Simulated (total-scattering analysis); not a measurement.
# Neighbours in amorphous Ag₄₉Cu₃₅Au₁₆

The sample is amorphous Ag₄₉Cu₃₅Au₁₆ at 300 K, 800 atoms in a periodic box. The method: classical molecular dynamics, EAM universal-3 functions (Foiles, Baskes and Daw, Phys. Rev. B 33, 7983 (1986)). The density is 11.23 g/cm³. All curves are averages over 8.4 ps. How it was made: 800 atoms placed at random at 10.4 g/cm³, melted at 1830 K for 8 ps, cooled at 50 K/ps. So fast a quench leaves no time for crystals.

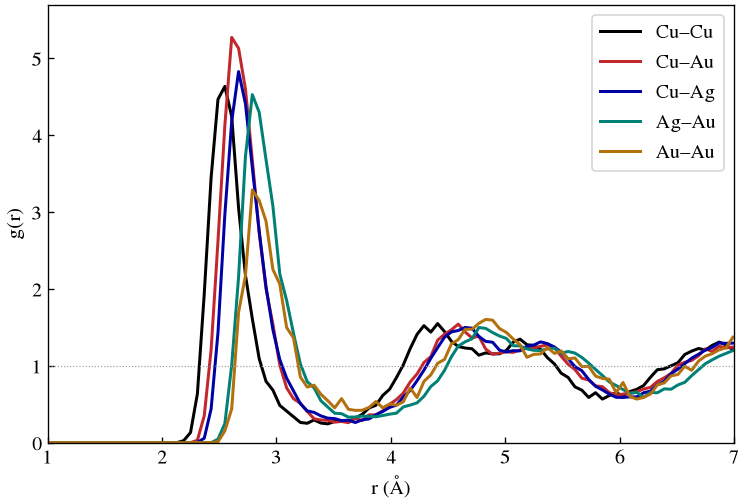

The Cu–Cu curve has its first peak at 2.53 Å and its first minimum at 3.44 Å. Counting up to there gives 3.61 Cu atoms around each Cu. g(r) doesn't fall to zero there (it stays at 0.27), so the count depends somewhat on where the shell is taken to end. Far out g(r) tends to 1, the average density: there is no long-range order. Ag–Ag is not drawn, to keep the plot readable. Where g is still large at the end of a shell, the count depends much on where that end is set.

| pair a–b | first peak (Å) | end of the first shell (Å) | g there | b around a | a around b |
| --- | --- | --- | --- | --- | --- |
| Cu–Cu | 2.53 | 3.44 | 0.27 | 3.61 | 3.61 |
| Cu–Au | 2.63 | 3.56 | 0.27 | 2.21 | 4.72 |
| Cu–Ag | 2.67 | 3.68 | 0.28 | 6.20 | 4.40 |
| Ag–Au | 2.80 | 3.82 | 0.34 | 2.30 | 6.93 |
| Au–Au | 2.80 | 3.74 | 0.45 | 1.84 | 1.84 |
| Ag–Ag | 2.83 | 3.78 | 0.34 | 6.96 | 6.96 |

Unless a measurement is named, the values are calculated.

Cost of the run (LAMMPS, dynamics of 39893 steps in all, Cu139Ag196Au65, 800 atoms): 34 s of wall time on 1 thread of AMD EPYC 9R45 (Zen 5), shared host.
